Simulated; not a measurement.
# Phonon dispersion of SnAs

SnAs in the cubic space group Fm3̄m; a = 5.668 Å. Frequencies computed with LDA by density-functional perturbation theory on 4 × 4 × 4 wavevectors (a plane-wave cutoff of 420 eV and 12 × 12 × 12 k-points), at the computed lattice constants. The density of states beside it is slightly smoothed.

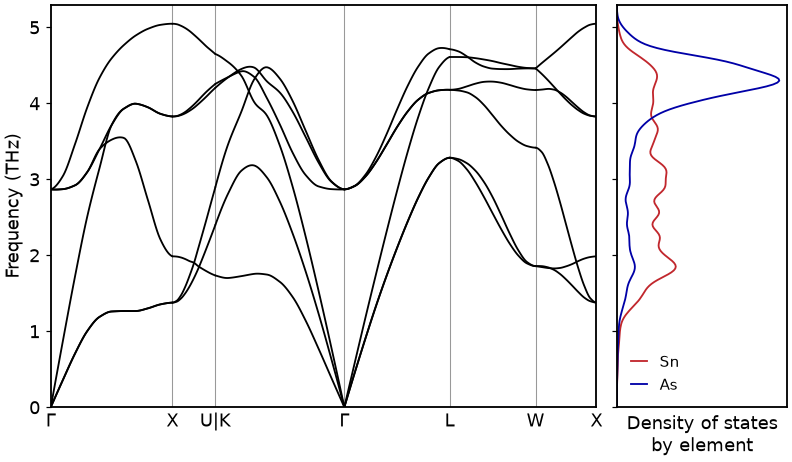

Six branches are drawn, three for each of the two atoms of the primitive cell. On the lines shown the spectrum ends at 5.05 THz, at X. In the lowest 30 % of the frequency range Sn has 70 % of the density of states, in the highest quarter As has 75 %. The slopes of the acoustic branches next to Γ give speeds of sound towards X of 2.0 km/s for the two transverse waves and 5.0 km/s for the longitudinal one. At 300 K the thermal energy kT corresponds to 6.25 THz; the harmonic heat capacity then reaches 97 % of the classical 3R per mole of atoms. The zero-point energy comes to 21.1 meV per atom.

The run (DFPT phonons, LDA, SnAs, 2 atoms, k-mesh 12×12×12, cutoff 420 eV, q-mesh 4×4×4) took 5 min on 4 threads of Arm Neoverse V2, shared host.
